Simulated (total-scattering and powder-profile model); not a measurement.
# Distances between atoms in Eu: the function G(r)

Eu (space group Im3̄m, No. 229), a = 4.606 Å. G(r) = 4πr(ρ(r) − ρ₀) was simulated for X-rays from the atoms' positions and thermal motion, cut at Q = 20 Å⁻¹ as a measurement would be.

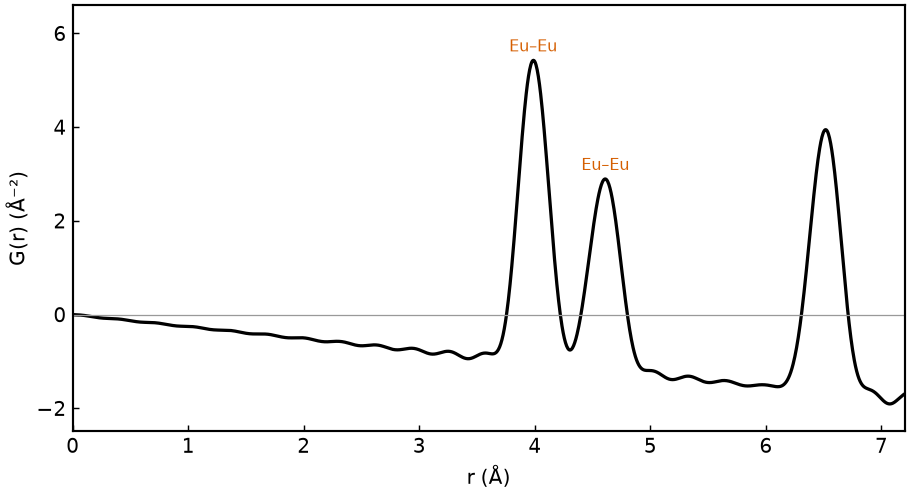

Eu–Eu pairs make the first peak, at 3.99 Å. In the structure Eu has eight Eu neighbours at 3.99 Å. Next come Eu–Eu pairs at 4.61 Å. Below the first distance there are no pairs, so G(r) falls along −4πρ₀r, here with ρ₀ = 0.020 atoms/Å³; the ripples on that line and between the peaks come from the cut at Q = 20 Å⁻¹.

| pair | distance (Å) | neighbours per first atom |
| --- | --- | --- |
| Eu–Eu | 3.99 | 8 |
| Eu–Eu | 4.61 | 6 |
